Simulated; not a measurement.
# HO (doublet): correlated methods under varied settings at distance O1–H2 = 1.048 Å

What do other methods and options give for HO (doublet) at this geometry, and how long do they take?

Method: the settings change from run to run; program: unnamed code, Gaussian basis.

18 further runs of the same task are left out: 14 that didn't finish, 4 set aside as unsound or not needed.

## 1. The geometry

The geometry derives from a PBE0/def2-TZVP stationary point (not a proven minimum). One bond is set to the value named and the two fragments are kept rigid.

2 atoms, charge 0, spin multiplicity 2.

Atoms are counted from 1 here; the program's logs count them from 0.

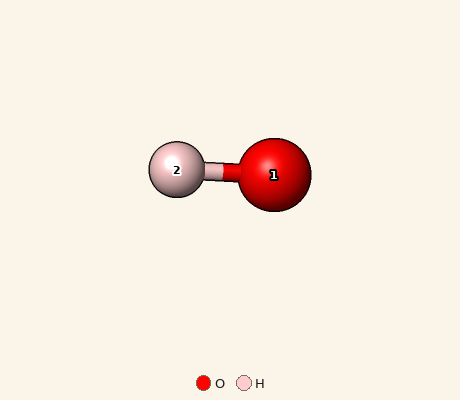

The structure; oxygen red, hydrogen pink; atoms are numbered from 1 in the order of the file.

## 2. NEVPT2(1,7)/cc-pVDZ

in.yaml reads:

```yaml
crystal:
  periodic: [false, false, false]
  atoms:
    - {symbol: O, position_ang: [0.000000, 0.000000, 0.000000]}
    - {symbol: H, position_ang: [0.000000, 0.000000, 1.048000]}
basis:
  gaussian: {orbitals: cc-pVDZ}
magnetization: {spin_polarized: false, initial_magnetization: 1}
correlation: {method: sc_nevpt2, electrons: outside_noble_gas, active_space: {window: {electrons: 1, orbitals: 7}}}
```

Started as:

```bash
$ dft run in.yaml --threads 1 --pin off --events-out ev --progress --plain --max-ram 2393MiB
```

Standard output:

```text
Functional definition: HF
  name "HF"
  cite "Fock, Z. Phys. 61, 126 (1930) doi:10.1007/BF01340294"
  parent pbe
  exchange = exact_x
  correlation = 0
173 factors; integrals over basis functions are off by at most 1.7e-3 eV
mean field evaluation 1: about -2050.8758 eV, gradient 1.3e1 eV
mean field evaluation 2: about -2050.8759 eV, gradient 1.3e1 eV
mean field evaluation 4: about -2051.2751 eV, gradient 1.3e0 eV
mean field evaluation 8: about -2051.2799 eV, gradient 2.4e-4 eV
mean field evaluation 16: about -2051.2799 eV, gradient 1.0e-6 eV
mean field -2051.27991929 eV, -75.3831466264 hartree, gradient 4.7e-7 eV, S^2 0.750000; 2 other end points of the search recorded, 0 dependent functions left out
reference -2051.27991929 eV, -75.3831466264 hartree; 5, 4 occupied and 14, 15 virtual orbitals, 173 factors
state -2051.27991929 eV, -75.3831466264 hartree
state -2051.27991929 eV, -75.3831466264 hartree; corrected -2055.37321940 eV, -75.5335726308 hartree
WARN: 6 active orbitals are nearly empty or full. The corrections depend on them more than the energy does, and are more stable in an active space without them
Total energy: -2055.37321940 eV, -75.5335726308 hartree
```

It took 0.18 s on 1 thread of Arm Neoverse V1, shared host.

From the report: 3 determinants; active occupations 1.00, 0.00, 0.00, 0.00, 0.00, 0.00, 0.00. The report marks this result as in doubt.

## 3. CCSDT(Q)/B/def2-SVP

in.yaml reads:

```yaml
crystal:
  periodic: [false, false, false]
  atoms:
    - {symbol: O, position_ang: [0.000000, 0.000000, 0.000000]}
    - {symbol: H, position_ang: [0.000000, 0.000000, 1.048000]}
basis:
  gaussian: {orbitals: def2-SVP, point_charges: [{charge: 1.00, position_ang: [4.749, -0.885, -0.312]}]}
magnetization: {spin_polarized: false, initial_magnetization: 1}
hamiltonian: {xc: {name: r2SCAN}}
correlation: {method: ccsdt_q_b, electrons: all, diis_vectors: 12}
accuracy: high
```

Launched as before.

Standard output (excerpt; [...] marks lines left out):

```text
Functional definition: r2SCAN
  name "r2SCAN"
  cite "Furness, Kaplan, Ning, Perdew & Sun, J. Phys. Chem. Lett. 11, 8208 (2020) doi:10.1021/acs.jpclett.0c02405"
  cite "Furness, Kaplan, Ning, Perdew & Sun, J. Phys. Chem. Lett. 11, 9248 (2020) doi:10.1021/acs.jpclett.0c03077"
  parent r2scan
[...]
302 factors; integrals over basis functions are off by at most 3.0e-9 eV
[...]
mean field -2057.88984796 eV, -75.6260570246 hartree, gradient 7.8e-8 eV, S^2 0.750000; 2 other end points of the search recorded, 0 dependent functions left out
[...]
reference -2049.40372267 eV, -75.3141976724 hartree; 5, 4 occupied and 14, 15 virtual orbitals, 302 factors
second order -4.25414982 eV of doubles, -0.12919402 eV of singles
cycle   1  -4.63361056 eV  change   -2.5e-1 eV  update   3.4e-2
[...]
cycle  30  -4.80268945 eV  change   4.9e-10 eV  update  3.5e-10
perturbative correction -0.00788132 eV, -0.0002896332 hartree
Total energy: -2054.21429344 eV, -75.4909828874 hartree
```

Wall time 6 s (1 thread of Arm Neoverse V1, shared host).

From the report: correlation -4.8106 eV; T1 0.010; largest double amplitude 0.05. The orbitals are Kohn-Sham ones, so correlation energy and T1 don't compare with those on Hartree-Fock orbitals.

## 4. CCSDT on UHF/cc-pVDZ

in.yaml reads:

```yaml
crystal:
  periodic: [false, false, false]
  atoms:
    - {symbol: O, position_ang: [0.000000, 0.000000, 0.000000]}
    - {symbol: H, position_ang: [0.000000, 0.000000, 1.048000]}
basis:
  gaussian: {orbitals: cc-pVDZ}
magnetization: {spin_polarized: true, initial_magnetization: 1}
correlation: {method: ccsdt, electrons: outside_noble_gas}
scf: {lower_state_search: off}
```

The command is unchanged.

Standard output (excerpt; [...] marks lines left out):

```text
Functional definition: HF
  name "HF"
  cite "Fock, Z. Phys. 61, 126 (1930) doi:10.1007/BF01340294"
  parent pbe
[...]
276 factors; integrals over basis functions are off by at most 2.0e-7 eV
[...]
mean field -2051.38813986 eV, -75.3871236589 hartree, gradient 1.3e-6 eV, S^2 0.756099; 0 other end points of the search recorded, 0 dependent functions left out
1 core orbitals not correlated: weight in the atoms' cores, before any rotation towards them, 1.000 or more for the frozen orbitals, at most 0.000 for the correlated occupied ones
reference -2051.38813986 eV, -75.3871236589 hartree; 4, 3 occupied and 14, 15 virtual orbitals, 276 factors
second order -4.12375827 eV of doubles, -0.00000000 eV of singles
cycle   1  -4.41975513 eV  change   -3.0e-1 eV  update   3.5e-2
[...]
cycle  14  -4.59697093 eV  change    4.3e-7 eV  update   1.4e-7
Total energy: -2055.98511079 eV, -75.5560592247 hartree
Checks for a lower state left out: stability, starts, cluster_reference, orbital_swaps, neighbouring_geometries, increment
```

It took 0.81 s on 1 thread of Arm Neoverse V1, shared host.

From the report: ⟨S²⟩ of the determinant 0.756 (pure doublet: 0.75); correlation -4.5970 eV; T1 0.007; largest double amplitude 0.06.

## 5. BCCD on UHF/cc-pVTZ

in.yaml reads:

```yaml
crystal:
  periodic: [false, false, false]
  atoms:
    - {symbol: O, position_ang: [0.000000, 0.000000, 0.000000]}
    - {symbol: H, position_ang: [0.000000, 0.000000, 1.048000]}
basis:
  gaussian: {orbitals: cc-pVTZ}
magnetization: {spin_polarized: true, initial_magnetization: 1}
correlation: {method: bccd, electrons: outside_noble_gas}
scf: {lower_state_search: light}
```

The command is unchanged.

Standard output (excerpt; [...] marks lines left out):

```text
Functional definition: HF
  name "HF"
  cite "Fock, Z. Phys. 61, 126 (1930) doi:10.1007/BF01340294"
  parent pbe
[...]
261 factors; integrals over basis functions are off by at most 9.3e-4 eV
[...]
mean field -2052.05621658 eV, -75.4116750256 hartree, gradient 2.8e-6 eV, S^2 0.757567; 2 other end points of the search recorded, 0 dependent functions left out
1 core orbitals not correlated: weight in the atoms' cores, before any rotation towards them, 1.000 or more for the frozen orbitals, at most 0.000 for the correlated occupied ones
reference -2052.05621658 eV, -75.4116750256 hartree; 4, 3 occupied and 39, 40 virtual orbitals, 261 factors
second order -5.50045264 eV of doubles, -0.00000000 eV of singles
cycle   1  -5.74676072 eV  change   -2.5e-1 eV  update   3.5e-2
[...]
cycle  10  -5.87626712 eV  change   -1.4e-7 eV  update   3.3e-6
Total energy: -2057.93248370 eV, -75.6276238591 hartree
```

It took 0.78 s on 1 thread of Arm Neoverse V1, shared host.

From the report: ⟨S²⟩ of the determinant 0.758 (pure doublet: 0.75); correlation -5.8763 eV; largest double amplitude 0.05.

## 6. NEVPT4(SD)(1,4)/6-31++G**

in.yaml reads:

```yaml
crystal:
  periodic: [false, false, false]
  atoms:
    - {symbol: O, position_ang: [0.000000, 0.000000, 0.000000]}
    - {symbol: H, position_ang: [0.000000, 0.000000, 1.048000]}
basis:
  gaussian: {orbitals: "6-31++G**", fitting: {mean_field: def2-universal-jkfit}}
magnetization: {spin_polarized: false, initial_magnetization: 1}
correlation: {method: fic_nevpt4_sd, electrons: all, active_space: {window: {electrons: 1, orbitals: 4}}}
```

The command is unchanged.

Standard output:

```text
Functional definition: HF
  name "HF"
  cite "Fock, Z. Phys. 61, 126 (1930) doi:10.1007/BF01340294"
  parent pbe
  exchange = exact_x
  correlation = 0
95 factors; integrals over basis functions are off by at most 1.8e-1 eV
mean field evaluation 1: about -2050.8099 eV, gradient 1.3e1 eV
mean field evaluation 2: about -2051.1892 eV, gradient 4.4e0 eV
mean field evaluation 4: about -2051.2433 eV, gradient 2.4e-1 eV
mean field evaluation 8: about -2051.2437 eV, gradient 8.6e-7 eV
mean field -2051.24366122 eV, -75.3818141670 hartree, gradient 8.6e-7 eV, S^2 0.750000; 2 other end points of the search recorded, 0 dependent functions left out
reference -2051.24366122 eV, -75.3818141670 hartree; 5, 4 occupied and 20, 21 virtual orbitals, 95 factors
state -2051.24366122 eV, -75.3818141670 hartree
state -2051.24366122 eV, -75.3818141670 hartree; corrected -2055.96732140 eV, -75.5554054767 hartree
WARN: 3 active orbitals are nearly empty or full. The corrections depend on them more than the energy does, and are more stable in an active space without them
Total energy: -2055.96732140 eV, -75.5554054767 hartree
```

It took 0.42 s on 1 thread of Arm Neoverse V1, shared host.

From the report: 2 determinants; active occupations 1.00, 0.00, 0.00, 0.00. The report marks this result as in doubt.

## 7. NEVPT2(5,8)/6-31G*

in.yaml reads:

```yaml
crystal:
  periodic: [false, false, false]
  atoms:
    - {symbol: O, position_ang: [0.000000, 0.000000, 0.000000]}
    - {symbol: H, position_ang: [0.000000, 0.000000, 1.048000]}
basis:
  gaussian: {orbitals: "6-31G*"}
magnetization: {spin_polarized: false, initial_magnetization: 1}
correlation: {method: sc_nevpt2, electrons: outside_noble_gas, active_space: {window: {electrons: 5, orbitals: 8}}}
```

Launched as before.

Standard output:

```text
Functional definition: HF
  name "HF"
  cite "Fock, Z. Phys. 61, 126 (1930) doi:10.1007/BF01340294"
  parent pbe
  exchange = exact_x
  correlation = 0
157 factors; integrals over basis functions are off by at most 8.0e-4 eV
mean field evaluation 1: about -2050.5435 eV, gradient 1.3e1 eV
mean field evaluation 2: about -2050.5440 eV, gradient 1.3e1 eV
mean field evaluation 4: about -2050.9576 eV, gradient 1.3e0 eV
mean field evaluation 8: about -2050.9623 eV, gradient 3.6e-4 eV
mean field evaluation 16: about -2050.9623 eV, gradient 1.6e-6 eV
mean field -2050.96234147 eV, -75.3714758568 hartree, gradient 1.7e-6 eV, S^2 0.750000; 2 other end points of the search recorded, 0 dependent functions left out
reference -2050.96234147 eV, -75.3714758568 hartree; 5, 4 occupied and 12, 13 virtual orbitals, 157 factors
state -2053.11796154 eV, -75.4506934332 hartree
state -2053.11796154 eV, -75.4506934332 hartree; corrected -2055.09159638 eV, -75.5232231757 hartree
Total energy: -2055.09159638 eV, -75.5232231757 hartree
```

It took 3.9 s on 1 thread of Arm Neoverse V1, shared host.

From the report: 402 determinants; active occupations 1.98, 1.96, 0.99, 0.03, 0.01, 0.01, 0.00, 0.00.

## 8. CISD/STO-3G

in.yaml reads:

```yaml
crystal:
  periodic: [false, false, false]
  atoms:
    - {symbol: O, position_ang: [0.000000, 0.000000, 0.000000]}
    - {symbol: H, position_ang: [0.000000, 0.000000, 1.048000]}
basis:
  gaussian: {orbitals: STO-3G}
magnetization: {spin_polarized: false, initial_magnetization: 1}
hamiltonian: {pseudopotentials: {relativity: none}}
correlation: {active_space: {ras: {orbitals: [3, 1, 1], electrons: 7, max_holes: 2, max_particles: 2}, fixed_orbitals: true}}
scf: {lower_state_search: off}
output: {forces: true}
```

Launched as before.

Standard output (excerpt; [...] marks lines left out):

```text
Functional definition: HF
  name "HF"
  cite "Fock, Z. Phys. 61, 126 (1930) doi:10.1007/BF01340294"
  parent pbe
[...]
76 factors; integrals over basis functions are off by at most 7.4e-6 eV
[...]
mean field -2023.50532164 eV, -74.3624489892 hartree, gradient 9.3e-7 eV, S^2 0.750000; 0 other end points of the search recorded, 0 dependent functions left out
reference -2023.50532164 eV, -74.3624489892 hartree; 5, 4 occupied and 1, 2 virtual orbitals, 76 factors
state -2024.35238414 eV, -74.3935779617 hartree
[...]
Total energy: -2024.35238414 eV, -74.3935779617 hartree
Atom 0 at     0.000000     0.000000     0.000000 Å, force     0.000000    -0.000000    -0.238502 eV/Å
Atom 1 at     0.000000     0.000000     1.048000 Å, force    -0.000000     0.000000     0.238502 eV/Å
Dipole moment:    -0.000000     0.000000     0.219155 e Å
Checks for a lower state left out: starts, cluster_reference, orbital_swaps, neighbouring_geometries, increment
```

Wall time 0.06 s (1 thread of Arm Neoverse V1, shared host).

From the report: 13 determinants.

## 9. CCSDT on UHF/6-31G

in.yaml reads:

```yaml
crystal:
  periodic: [false, false, false]
  atoms:
    - {symbol: O, position_ang: [0.000000, 0.000000, 0.000000]}
    - {symbol: H, position_ang: [0.000000, 0.000000, 1.048000]}
basis:
  gaussian: {orbitals: 6-31G, point_charges: [{charge: 1.00, position_ang: [3.408, 0.846, 0.076]}]}
magnetization: {spin_polarized: true, initial_magnetization: 1}
correlation: {method: ccsdt, electrons: outside_noble_gas}
scf: {lower_state_search: off}
output: {forces: true}
```

The command is unchanged.

Standard output (excerpt; [...] marks lines left out):

```text
Functional definition: HF
  name "HF"
  cite "Fock, Z. Phys. 61, 126 (1930) doi:10.1007/BF01340294"
  parent pbe
[...]
165 factors; integrals over basis functions are off by at most 2.6e-8 eV
[...]
mean field -2050.71998493 eV, -75.3625694182 hartree, gradient 3.1e-6 eV, S^2 0.756184; 0 other end points of the search recorded, 0 dependent functions left out
1 core orbitals not correlated: weight in the atoms' cores, before any rotation towards them, 1.000 or more for the frozen orbitals, at most 0.000 for the correlated occupied ones
reference -2050.71998493 eV, -75.3625694182 hartree; 4, 3 occupied and 6, 7 virtual orbitals, 165 factors
second order -2.48707605 eV of doubles, -0.00000000 eV of singles
cycle   1  -2.66002580 eV  change   -1.7e-1 eV  update   3.4e-2
[...]
cycle  16  -2.79193763 eV  change   -1.0e-7 eV  update   5.0e-8
[...]
Total energy: -2053.51192255 eV, -75.4651712335 hartree
Atom 0 at     0.000000     0.000000     0.000000 Å, force     0.525375     0.130419     1.758400 eV/Å
Atom 1 at     0.000000     0.000000     1.048000 Å, force    -0.424090    -0.105276    -1.625729 eV/Å
Dipole moment:    -0.011862    -0.002945     0.427423 e Å
Checks for a lower state left out: starts, cluster_reference, orbital_swaps, neighbouring_geometries, increment
```

Wall time 0.63 s (1 thread of Arm Neoverse V1, shared host).

From the report: ⟨S²⟩ of the determinant 0.756 (pure doublet: 0.75); correlation -2.7919 eV; T1 0.008; largest double amplitude 0.06.

## 10. CCSD/pcseg-2

in.yaml reads:

```yaml
crystal:
  periodic: [false, false, false]
  atoms:
    - {symbol: O, position_ang: [0.000000, 0.000000, 0.000000]}
    - {symbol: H, position_ang: [0.000000, 0.000000, 1.048000]}
basis:
  gaussian: {orbitals: pcseg-2}
magnetization: {spin_polarized: false, initial_magnetization: 1}
hamiltonian: {xc: {name: PBE0}}
correlation: {method: ccsd, electrons: valence}
output: {forces: true}
```

Launched as before.

Standard output (excerpt; [...] marks lines left out):

```text
Functional definition: PBE0
  name "PBE0"
  cite "Adamo & Barone, J. Chem. Phys. 110, 6158 (1999) doi:10.1063/1.478522"
  cite "Perdew, Burke & Ernzerhof, Phys. Rev. Lett. 77, 3865 (1996) doi:10.1103/PhysRevLett.77.3865"
  parent pbe
[...]
260 factors; integrals over basis functions are off by at most 7.3e-4 eV
[...]
mean field -2059.34471698 eV, -75.6795224751 hartree, gradient 8.4e-6 eV, S^2 0.750000; 0 other end points of the search recorded, 0 dependent functions left out
[...]
1 core orbitals not correlated: weight in the atoms' cores, before any rotation towards them, 1.000 or more for the frozen orbitals, at most 0.000 for the correlated occupied ones
reference -2051.84269813 eV, -75.4038283674 hartree; 4, 3 occupied and 39, 40 virtual orbitals, 260 factors
second order -5.53182971 eV of doubles, -0.15864559 eV of singles
cycle   1  -5.83855925 eV  change   -1.5e-1 eV  update   3.7e-2
[...]
cycle  11  -5.97212359 eV  change    2.0e-7 eV  update   1.5e-6
[...]
Total energy: -2057.81482172 eV, -75.6232998614 hartree
Atom 0 at     0.000000     0.000000     0.000000 Å, force    -0.000000    -0.000000     3.043017 eV/Å
Atom 1 at     0.000000     0.000000     1.048000 Å, force    -0.000000    -0.000000    -3.043017 eV/Å
Dipole moment:     0.000000    -0.000000     0.367831 e Å
```

It took 1.8 s on 1 thread of Arm Neoverse V1, shared host.

From the report: correlation -5.9721 eV; T1 0.013; largest double amplitude 0.04. The orbitals are Kohn-Sham ones, so correlation energy and T1 don't compare with those on Hartree-Fock orbitals.

## 11. All runs side by side

Where basis and cores are those of an earlier FCI/cc-pVDZ run (-2055.9925 eV), and the state is the same kind, the miss against it is given. † marks a result that the program doubts.

```tsv
level	correlated	functions	energy (eV)	from FCI (meV)	time
NEVPT2(1,7)/cc-pVDZ †	outside noble gas	19	-2055.3732	619.3	0.18 s
CCSDT(Q)/B/def2-SVP (beside a point charge, on r2SCAN orbitals)	all	19	-2054.2143		6 s
CCSDT on UHF/cc-pVDZ	outside noble gas	19	-2055.9851	7.4	0.81 s
BCCD on UHF/cc-pVTZ	outside noble gas	44	-2057.9325		0.78 s
NEVPT4(SD)(1,4)/6-31++G** †	all	25	-2055.9673		0.42 s
NEVPT2(5,8)/6-31G*	outside noble gas	17	-2055.0916		3.9 s
CISD/STO-3G	valence	6	-2024.3524		0.06 s
CCSDT on UHF/6-31G (beside a point charge)	outside noble gas	11	-2053.5119		0.63 s
CCSD/pcseg-2 (on PBE0 orbitals)	valence	44	-2057.8148		1.8 s
```

## 12. Outcome

| quantity | value |
| --- | --- |
| runs | 9 |
| quickest | CISD/STO-3G, 0.06 s |
| slowest | CCSDT(Q)/B/def2-SVP (beside a point charge, on r2SCAN orbitals), 6 s |

In words: Total energies in different bases, with other cores or another treatment of relativity can't be set against each other. CCSDT(Q)/B/def2-SVP (beside a point charge, on r2SCAN orbitals) took 100 times as long as CISD/STO-3G; the jobs differ in more than the method. Among the correlated runs with a miss given, it spans +7 to +619 meV.
